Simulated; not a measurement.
# Charge states of Sn_Ga in GaP

Sn on a Ga site (Sn_Ga) in GaP (F4̄3m), in a supercell of 54 atoms. The total energies were computed with r²SCAN. Formation energies are given with chemical potentials of the pure elements. For Ga that is the Ga-rich limit. Other conditions shift all charge states alike, by an amount that depends on the compounds of Sn too. Each straight piece belongs to one charge state, whose charge is the slope; dots mark the transition levels.

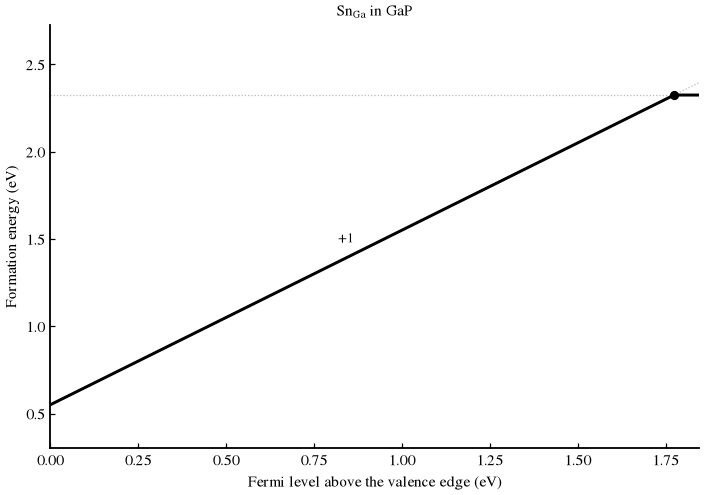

As the Fermi level rises through the gap, the lowest state goes +1 → 0. The transition level is ε(+1/0) = 1.77 eV, counted from the valence edge. ε(+1/0) lies so close to a band edge that a cell of 54 atoms can't tell it from a shallow level.

Charge states from +1 to −1 were run. In charge state −1 carriers would sit in a band of the host, so it is left out. Charged states carry corrections for the periodic images and the potential's zero, of up to 0.29 eV. The gap is 1.85 eV in r²SCAN, as a rule still less than the measured one. The chemical potential of Sn is that of the pure element; where a compound with the host's elements holds it more firmly, the true limit is lower, which raises all these energies alike and leaves the levels alone.

Wall times in the study that this comes from, which may hold more runs than are used here, on shared hosts:

| run | level | formula | atoms | charge | k-mesh | cutoff | hardware | runs | wall time |
| --- | --- | --- | --- | --- | --- | --- | --- | --- | --- |
| cell relaxation | r2SCAN | GaP | 2 | 0 | 9×9×9 | 500 eV | 1 × NVIDIA GB200 (shared by up to 2 runs) with 32 threads of Arm Neoverse V2 | 1 | 1.5 s |
| SCF | r2SCAN | GaP | 2 | 0 | 9×9×9 | 500 eV | 1 × NVIDIA GB200 (shared by up to 2 runs) with 32 threads of Arm Neoverse V2 | 1 | 1 s |
| SCF | r2SCAN | GaP | 54 | 0 | 1×1×1 | 500 eV | 1 × NVIDIA GB200 (shared by up to 2 runs) with 32 threads of Arm Neoverse V2 | 2 | 1.7 to 1.9 s each |
| relaxation of atoms | r2SCAN | Ga26SnP27 | 54 | -1 | 2×2×2 | 500 eV | 1 × NVIDIA GB200 (shared by up to 2 runs) with 32 threads of Arm Neoverse V2 | 1 | 11 s |
| relaxation of atoms | r2SCAN, spin-polarised | Ga26SnP27 | 54 | 0 | 2×2×2 | 500 eV | 1 × NVIDIA GB200 (shared by up to 2 runs) with 32 threads of Arm Neoverse V2 | 1 | 19 s |
| relaxation of atoms | r2SCAN | Ga26SnP27 | 54 | +1 | 2×2×2 | 500 eV | 1 × NVIDIA GB200 (shared by up to 2 runs) with 32 threads of Arm Neoverse V2 | 1 | 8.7 s |
| relaxation of atoms | r2SCAN | GaP | 2 | 0 | 6×6×6 | 500 eV | 1 × NVIDIA GB200 (shared by up to 2 runs) with 32 threads of Arm Neoverse V2 | 1 | 3.1 s |
| SCF, from a saved state | r2SCAN | Ga26SnP27 | 54 | -1 | 2×2×2 | 500 eV | 1 × NVIDIA GB200 (shared by up to 2 runs) with 32 threads of Arm Neoverse V2 | 1 | 3.2 s |
| SCF and fields at the nuclei, from a saved state | r2SCAN, spin-polarised | Ga26SnP27 | 54 | 0 | 2×2×2 | 500 eV | 1 × NVIDIA GB200 (shared by up to 2 runs) with 32 threads of Arm Neoverse V2 | 1 | 7.4 s |
| SCF, from a saved state | r2SCAN | Ga26SnP27 | 54 | +1 | 2×2×2 | 500 eV | 1 × NVIDIA GB200 (shared by up to 2 runs) with 32 threads of Arm Neoverse V2 | 1 | 3 s |
| SCF and bands | r2SCAN | GaP | 2 | 0 | 6×6×6 | 500 eV | 1 × NVIDIA GB200 (shared by up to 2 runs) with 32 threads of Arm Neoverse V2 | 1 | 3.3 s |
| place-levels (post-processing) | r2SCAN | Ga26SnP27 | 54 | 0 | – | – | 32 threads of Arm Neoverse V2 | 1 | 0.16 s |

Each time is that of one step. Some steps read the files of earlier runs, which need not all be listed here.
